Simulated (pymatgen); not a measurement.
# Diffraction lines of C

Diamond (C), cubic, space group Fd3̄m (No. 227), a = 3.567 Å. The X-ray powder pattern was calculated from the crystal structure from 2° to 50° for X-rays of 0.7293 Å (kinematic theory, neutral, spherical atoms, a B factor of 0.3 Å²). Lines under 1 % of the strongest are left out.

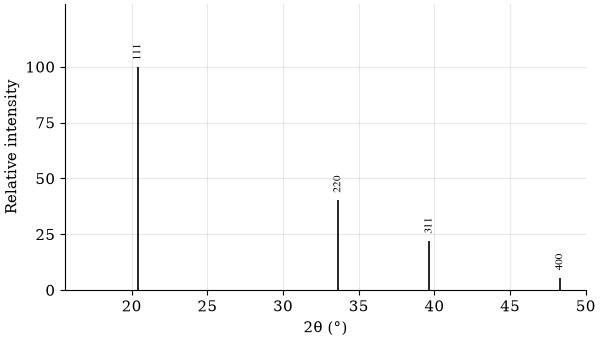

(111) dominates at 2θ = 20.40° (d = 2.059 Å). The next strongest, (220) at 33.62°, reaches 40 % of it. In a cubic cell a = d√(h² + k² + l²); (111) at 20.40° has d = 2.0593 Å and so gives a = 2.0593 × √3 = 3.567 Å.

| 2θ (°) | d (Å) | hkl | planes | relative intensity |
| --- | --- | --- | --- | --- |
| 20.40 | 2.059 | 111 | 8 | 100 |
| 33.62 | 1.261 | 220 | 12 | 40 |
| 39.64 | 1.075 | 311 | 24 | 22 |
| 48.28 | 0.892 | 400 | 6 | 5 |

Measured cost: 3 s on 1 thread of Arm Neoverse N1, shared host (pymatgen, X-ray powder pattern, C).
